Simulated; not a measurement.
# AlClH₇NSi₂: one molecule under many settings

Aim: run AlClH₇NSi₂ under a spread of inputs, and see what each costs and gives.

The runs use an electronic-structure code, Gaussian basis; the settings change from run to run.

### 1 The relaxed structure

The geometry comes from an earlier relaxation with PBE0-D4 in a triple-zeta def2 set; it is a stationary point, not always the lowest conformer.

SMILES `[SiH3][N]([SiH3])[AlH][Cl]`, 12 atoms, charge 0, spin multiplicity 1.

Atoms are counted from 1 here; the program's logs count them from 0.

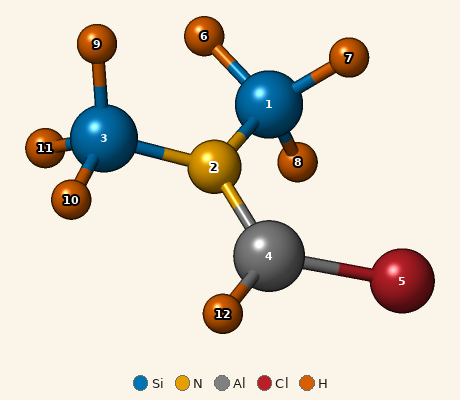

The geometry (silicon blue, nitrogen amber, aluminium grey, chlorine red, hydrogen orange); atoms are numbered from 1 in the order of the file.

### 2 revPBE/6-31++G**

This run has finite nuclei, high accuracy, the search for lower states set to light.

Contents of in.yaml:

```yaml
crystal:
  periodic: [false, false, false]
  atoms:
    - {symbol: Si, position_ang: [-0.860455, 0.631154, 1.237271]}
    - {symbol: N, position_ang: [-0.030857, -0.057588, -0.133849]}
    - {symbol: Si, position_ang: [1.693235, -0.236326, -0.016681]}
    - {symbol: Al, position_ang: [-0.906214, -0.560230, -1.600158]}
    - {symbol: Cl, position_ang: [-2.980634, -0.270427, -1.565282]}
    - {symbol: H, position_ang: [0.163700, 0.930531, 2.276050]}
    - {symbol: H, position_ang: [-1.556354, 1.891799, 0.873430]}
    - {symbol: H, position_ang: [-1.853676, -0.317124, 1.803025]}
    - {symbol: H, position_ang: [2.360554, 1.077402, 0.185611]}
    - {symbol: H, position_ang: [2.182780, -0.837642, -1.286396]}
    - {symbol: H, position_ang: [2.069019, -1.124036, 1.115930]}
    - {symbol: H, position_ang: [-0.204401, -1.182813, -2.854850]}
basis:
  gaussian: {orbitals: "6-31++G**", nuclear_model: gaussian}
hamiltonian: {xc: {name: revPBE}}
accuracy: high
scf: {lower_state_search: light}
```

On the command line:

```console
$ dft run in.yaml --threads 2 --pin off --events-out ev --progress --plain --max-ram 32768MiB --backend cpu
```

The program printed:

```text
Functional definition: revPBE
  name "revPBE"
  cite "Zhang & Yang, Phys. Rev. Lett. 80, 890 (1998) doi:10.1103/PhysRevLett.80.890"
  cite "Perdew, Burke & Ernzerhof, Phys. Rev. Lett. 77, 3865 (1996) doi:10.1103/PhysRevLett.77.3865"
  parameter kappa = 1.245
  parameter beta = 0.06672455060314922
  exchange = pbe_x(kappa = kappa, mu = beta*pi^2/3)
  correlation = pbe_c(beta = beta)
3186 factors; integrals over basis functions are off by at most 4.1e-9 eV
mean field evaluation 1: about -36459.7381 eV, gradient 7.8e1 eV
mean field evaluation 2: about -36384.2865 eV, gradient 1.6e2 eV
mean field evaluation 4: about -36472.4990 eV, gradient 1.2e1 eV
mean field evaluation 8: about -36472.9213 eV, gradient 2.4e-1 eV
mean field evaluation 16: about -36472.9214 eV, gradient 2.0e-5 eV
mean field -36472.92142981 eV, -1340.3551403115 hartree, gradient 8.5e-8 eV, S^2 0.000000; 0 other end points of the search recorded, 0 dependent functions left out
reference -36472.92143798 eV, -1340.3551406118 hartree; 36, 36 occupied and 117, 117 virtual orbitals, 3186 factors
Total energy: -36472.92143798 eV, -1340.3551406118 hartree
```

It took 9 s on 2 threads of AMD EPYC 7R13, shared host; peak memory 0.62 GiB.

### 3 PBE/aug-cc-pVDZ

in.yaml: that of step 2 with these lines changed.

```diff
@@ -16,5 +16,3 @@
 basis:
-  gaussian: {orbitals: "6-31++G**", nuclear_model: gaussian}
-hamiltonian: {xc: {name: revPBE}}
-accuracy: high
-scf: {lower_state_search: light}
+  gaussian: {orbitals: aug-cc-pVDZ}
+hamiltonian: {xc: {name: PBE}}
```

Launched as before.

The program printed:

```text
Functional definition: PBE
  name "PBE"
  cite "Perdew, Burke & Ernzerhof, Phys. Rev. Lett. 77, 3865 (1996) doi:10.1103/PhysRevLett.77.3865"
  parent pbe
  parameter kappa = 0.804
  parameter beta = 0.06672455060314922
  exchange = pbe_x(kappa = kappa, mu = beta*pi^2/3)
  correlation = pbe_c(beta = beta)
1997 factors; their error is unknown
mean field evaluation 1: about -36448.9617 eV, gradient 8.0e1 eV
mean field evaluation 2: about -36366.1520 eV, gradient 1.6e2 eV
mean field evaluation 4: about -36462.4420 eV, gradient 1.3e1 eV
mean field evaluation 8: about -36462.9823 eV, gradient 3.3e-1 eV
mean field evaluation 16: about -36462.8864 eV, gradient 1.5e-4 eV
mean field -36462.88643909 eV, -1339.9863612043 hartree, gradient 4.0e-5 eV, S^2 0.000000; 0 other end points of the search recorded, 0 dependent functions left out
reference -36462.88656279 eV, -1339.9863657504 hartree; 36, 36 occupied and 158, 158 virtual orbitals, 1997 factors
Total energy: -36462.88656279 eV, -1339.9863657504 hartree
```

Wall time 4.4 s (2 threads of AMD EPYC 7R13, shared host).

### 4 wPBEh/def2-SVP

This run has finite nuclei.

in.yaml: that of step 3 with these lines changed.

```diff
@@ -16,3 +16,3 @@
 basis:
-  gaussian: {orbitals: aug-cc-pVDZ}
-hamiltonian: {xc: {name: PBE}}
+  gaussian: {orbitals: def2-SVP, nuclear_model: gaussian}
+hamiltonian: {xc: {name: wPBEh}}
```

Launched as before.

The program printed, shortened:

```text
Functional definition: wPBEh
  name "wPBEh"
  cite "Heyd, Scuseria & Ernzerhof, J. Chem. Phys. 118, 8207 (2003) doi:10.1063/1.1564060"
  cite "Krukau, Vydrov, Izmaylov & Scuseria, J. Chem. Phys. 125, 224106 (2006) doi:10.1063/1.2404663"
  cite "Heyd & Scuseria, J. Chem. Phys. 120, 7274 (2004) doi:10.1063/1.1668634"
  cite "Ernzerhof & Perdew, J. Chem. Phys. 109, 3313 (1998) doi:10.1063/1.476928"
  cite "Perdew, Burke & Ernzerhof, Phys. Rev. Lett. 77, 3865 (1996) doi:10.1103/PhysRevLett.77.3865"
  parent pbe
[...]
1146 factors; integrals over basis functions are off by at most 1.1e-3 eV
120 factors; integrals over basis functions are off by at most 6.3e-7 eV
[...]
mean field -36456.39441338 eV, -1339.7477836602 hartree, gradient 6.6e-5 eV, S^2 0.000000; 0 other end points of the search recorded, 0 dependent functions left out
reference -36456.39445822 eV, -1339.7477853079 hartree; 36, 36 occupied and 85, 85 virtual orbitals, 1146 factors
Total energy: -36456.39445822 eV, -1339.7477853079 hartree
```

Wall time 2.5 s (2 threads of AMD EPYC 7R13, shared host).

### 5 LC-wPBE/cc-pVTZ

Options: unrestricted orbitals.

in.yaml: that of step 4 with these lines changed.

```diff
@@ -16,3 +16,5 @@
 basis:
-  gaussian: {orbitals: def2-SVP, nuclear_model: gaussian}
-hamiltonian: {xc: {name: wPBEh}}
+  gaussian: {orbitals: cc-pVTZ}
+magnetization: {spin_polarized: true, initial_magnetization: 0}
+hamiltonian: {xc: {name: LC-wPBE}}
+output: {forces: true}
```

Same command.

The program printed, shortened:

```text
Functional definition: LC-wPBE
  name "LC-wPBE"
  cite "Vydrov & Scuseria, J. Chem. Phys. 125, 234109 (2006) doi:10.1063/1.2409292"
  cite "Heyd & Scuseria, J. Chem. Phys. 120, 7274 (2004) doi:10.1063/1.1668634"
  cite "Ernzerhof & Perdew, J. Chem. Phys. 109, 3313 (1998) doi:10.1063/1.476928"
  cite "Perdew, Burke & Ernzerhof, Phys. Rev. Lett. 77, 3865 (1996) doi:10.1103/PhysRevLett.77.3865"
  parent pbe
[...]
1691 factors; their error is unknown
556 factors; integrals over basis functions are off by at most 2.7e-5 eV
[...]
mean field -36473.08126279 eV, -1340.3610140650 hartree, gradient 7.5e-5 eV, S^2 0.000000; 0 other end points of the search recorded, 0 dependent functions left out
[...]
reference -36473.08126280 eV, -1340.3610140654 hartree; 36, 36 occupied and 228, 228 virtual orbitals, 1691 factors
Total energy: -36473.08126280 eV, -1340.3610140654 hartree
[...]
Atom 2 at     1.693235    -0.236326    -0.016681 Å, force     0.095426    -0.013421    -0.001916 eV/Å
Atom 3 at    -0.906214    -0.560230    -1.600158 Å, force    -0.005403    -0.015012    -0.036361 eV/Å
Atom 4 at    -2.980634    -0.270427    -1.565282 Å, force     0.012687    -0.008196    -0.015941 eV/Å
Atom 5 at     0.163700     0.930531     2.276050 Å, force    -0.019507    -0.003910    -0.016008 eV/Å
Atom 6 at    -1.556354     1.891799     0.873430 Å, force     0.013345    -0.024843     0.008333 eV/Å
Atom 7 at    -1.853676    -0.317124     1.803025 Å, force     0.019415     0.019429    -0.010304 eV/Å
Atom 8 at     2.360554     1.077402     0.185611 Å, force    -0.014612    -0.026764    -0.003641 eV/Å
Atom 9 at     2.182780    -0.837642    -1.286396 Å, force    -0.000344     0.011415     0.026842 eV/Å
Atom 10 at     2.069019    -1.124036     1.115930 Å, force    -0.008498     0.018415    -0.022917 eV/Å
Atom 11 at    -0.204401    -1.182813    -2.854850 Å, force    -0.028399     0.011516     0.018249 eV/Å
Dipole moment:     0.225221    -0.037670    -0.018338 e Å
```

Wall time 12 s (2 threads of AMD EPYC 7R13, shared host); peak memory 0.81 GiB.

Largest force 0.096 eV/Å, dipole 1.10 D, ⟨S²⟩ 0.000.

### 6 BLYP/def2-SVP

Set apart from the defaults: charge -1, multiplicity 2, coordinates scaled by 1.05, D3(BJ) with three-body dispersion, the search for lower states set to full.

Contents of in.yaml:

```yaml
crystal:
  periodic: [false, false, false]
  atoms:
    - {symbol: Si, position_ang: [-0.903477, 0.662711, 1.299134]}
    - {symbol: N, position_ang: [-0.032400, -0.060467, -0.140541]}
    - {symbol: Si, position_ang: [1.777897, -0.248142, -0.017515]}
    - {symbol: Al, position_ang: [-0.951525, -0.588242, -1.680166]}
    - {symbol: Cl, position_ang: [-3.129665, -0.283948, -1.643546]}
    - {symbol: H, position_ang: [0.171885, 0.977058, 2.389852]}
    - {symbol: H, position_ang: [-1.634171, 1.986389, 0.917101]}
    - {symbol: H, position_ang: [-1.946359, -0.332980, 1.893176]}
    - {symbol: H, position_ang: [2.478581, 1.131272, 0.194892]}
    - {symbol: H, position_ang: [2.291919, -0.879524, -1.350716]}
    - {symbol: H, position_ang: [2.172470, -1.180238, 1.171726]}
    - {symbol: H, position_ang: [-0.214621, -1.241954, -2.997593]}
basis:
  gaussian: {orbitals: def2-SVP}
total_charge: -1
magnetization: {spin_polarized: true, initial_magnetization: 1}
hamiltonian: {xc: {name: BLYP}, dispersion: d3bjatm}
scf: {lower_state_search: full}
output: {forces: true}
```

Launched as before.

The program printed, shortened:

```text
Functional definition: BLYP
  name "BLYP"
  cite "Becke, Phys. Rev. A 38, 3098 (1988) doi:10.1103/PhysRevA.38.3098"
  cite "Lee, Yang & Parr, Phys. Rev. B 37, 785 (1988) doi:10.1103/PhysRevB.37.785"
[...]
1358 factors; their error is unknown
[...]
mean field -36467.98673102 eV, -1340.1737934759 hartree, gradient 1.2e-5 eV, S^2 0.752982; 9 other end points of the search recorded, 0 dependent functions left out
[...]
reference -36467.98719197 eV, -1340.1738104152 hartree; 37, 36 occupied and 84, 85 virtual orbitals, 1358 factors
Total energy: -36468.72174272 eV, -1340.2008046576 hartree
Atom 0 at    -0.903477     0.662711     1.299134 Å, force     0.783022    -0.614530    -1.209854 eV/Å
Atom 1 at    -0.032400    -0.060467    -0.140541 Å, force     1.007430     0.706057     1.992677 eV/Å
Atom 2 at     1.777897    -0.248142    -0.017515 Å, force    -1.519558     0.061858    -0.332527 eV/Å
Atom 3 at    -0.951525    -0.588242    -1.680166 Å, force     0.368035    -0.485461    -1.034577 eV/Å
Atom 4 at    -3.129665    -0.283948    -1.643546 Å, force    -0.166053     0.080758     0.138367 eV/Å
Atom 5 at     0.171885     0.977058     2.389852 Å, force    -0.606138    -0.105476    -0.445069 eV/Å
Atom 6 at    -1.634171     1.986389     0.917101 Å, force     0.271300    -0.605906     0.326235 eV/Å
Atom 7 at    -1.946359    -0.332980     1.893176 Å, force     0.431084     0.576499    -0.171857 eV/Å
Atom 8 at     2.478581     1.131272     0.194892 Å, force    -0.159136    -0.728766    -0.053594 eV/Å
Atom 9 at     2.291919    -0.879524    -1.350716 Å, force    -0.164443     0.366878     0.817817 eV/Å
Atom 10 at     2.172470    -1.180238     1.171726 Å, force     0.001570     0.487233    -0.567284 eV/Å
Atom 11 at    -0.214621    -1.241954    -2.997593 Å, force    -0.247113     0.260857     0.539666 eV/Å
Dipole moment:     0.343166     0.267098     0.741191 e Å
```

Run time: 16 s. Hardware: 2 threads of AMD EPYC 7R13, shared host.

Largest force 2.342 eV/Å, ⟨S²⟩ 0.753.

(Continued in part 2 of 2.)
